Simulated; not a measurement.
# HClF (doublet): trial inputs and their diagnosis at distance Cl1–H2 along a hydrogen transfer = 1.804 Å

2 inputs are run for HClF (doublet) as typed; the log has to tell whether the result can be used and what must change.

Program: an electronic-structure code, Gaussian basis. Level of theory: the settings change from run to run. These are calculated values, not measurements.

9 further runs of the same task are left out: 7 that didn't finish, 2 set aside as unsound or not needed.

## 1. The geometry

The geometry derives from fragments relaxed apart (PBE0/def2-TZVP) and kept rigid, so it is no stationary point. A hydrogen atom is moved between rigid fragments.

3 atoms, charge 0, spin multiplicity 2.

Atoms are counted from 1 here; the program's logs count them from 0.

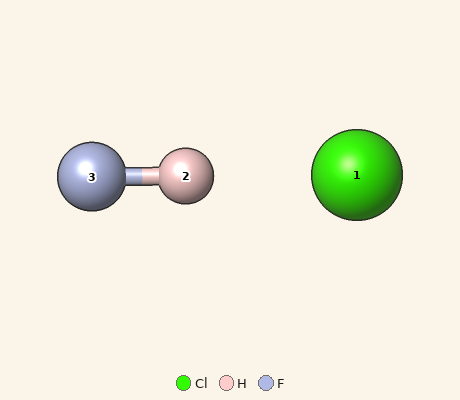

The structure; chlorine green, hydrogen pink, fluorine light blue; atoms are numbered from 1 in the order of the file.

## 2. Input 1

in.yaml

```yaml
crystal:
  periodic: [false, false, false]
  atoms:
    - {symbol: Cl, position_ang: [0.000000, 0.000000, -1.532000]}
    - {symbol: H, position_ang: [0.000000, 0.000000, 0.272000]}
    - {symbol: F, position_ang: [0.000000, 0.000000, 1.260000]}
basis:
  gaussian: {orbitals: cc-pVDZ}
magnetization: {spin_polarized: false, initial_magnetization: 1}
hamiltonian: {xc: pbe0}
correlation: {active_space: {window: {electrons: 3, orbitals: 3}}}
```

Command:

```
dft run in.yaml --threads 1 --pin off --events-out ev --progress --plain --max-ram 2393MiB
```

Log:

```text
Error: invalid value for `correlation.active_space`: it starts from restricted Hartree–Fock orbitals; set hamiltonian.xc: hf without magnetization.spin_polarized
```

It took 0.03 s on 1 thread of Arm Neoverse V1, shared host.

**Diagnosis.** The run was refused. An active space is asked on a functional's orbitals. Cure: start from Hartree-Fock.

## 3. Input 2

in.yaml

```yaml
crystal:
  periodic: [false, false, false]
  atoms:
    - {symbol: Cl, position_ang: [0.000000, 0.000000, -2.895020]}
    - {symbol: H, position_ang: [0.000000, 0.000000, 0.513998]}
    - {symbol: F, position_ang: [0.000000, 0.000000, 2.381022]}
basis:
  gaussian: {orbitals: cc-pVDZ}
magnetization: {spin_polarized: false, initial_magnetization: 1}
correlation: {active_space: {window: {electrons: 3, orbitals: 4}}}
scf: {lower_state_search: off}
output: {forces: true}
```

Same command.

Log, cut to the lines that bear on the results:

```text
Functional definition: HF
  name "HF"
  cite "Fock, Z. Phys. 61, 126 (1930) doi:10.1007/BF01340294"
  parent pbe
[...]
371 factors; integrals over basis functions are off by at most 1.8e-3 eV
[...]
mean field -15218.08760836 eV, -559.2544044169 hartree, gradient 6.8e-7 eV, S^2 0.750000; 0 other end points of the search recorded, 0 dependent functions left out
reference -15218.08760836 eV, -559.2544044169 hartree; 14, 13 occupied and 23, 24 virtual orbitals, 371 factors
state -15221.06640643 eV, -559.3638732269 hartree
[...]
Total energy: -15221.06640643 eV, -559.3638732269 hartree
Atom 0 at     0.000000     0.000000    -2.895020 Å, force    -0.000000     0.000000    -0.007806 eV/Å
Atom 1 at     0.000000     0.000000     0.513998 Å, force     0.000000     0.000000     2.116408 eV/Å
Atom 2 at     0.000000     0.000000     2.381022 Å, force    -0.000000    -0.000000    -2.108601 eV/Å
Dipole moment:    -0.000000    -0.000000    -0.200926 e Å
Checks for a lower state left out: stability, starts, cluster_reference, orbital_swaps, neighbouring_geometries, increment
```

Wall time 0.42 s (1 thread of Arm Neoverse V1, shared host).

**Diagnosis.** The run converged, which proves nothing about the input. The coordinates are scaled by the bohr-ångström factor. The shortest distance is 1.87 Å, against 0.99 Å in the geometry of step 1. Its energy belongs to another geometry. Fix: restore the coordinates in ångström.

## 4. Summary

```csv
input,level,ended,cause,time
1,"CASSCF(3,3)/cc-pVDZ",refused,an active space is asked on a functional's orbitals,0.03 s
2,"CASSCF(3,4)/cc-pVDZ",converged,the coordinates are scaled by the bohr-ångström factor,0.42 s
```

1 refused, 1 converged. The input that converges on a wrong geometry or spin is the dangerous one: no error points at it, so geometry and ⟨S²⟩ have to be checked.
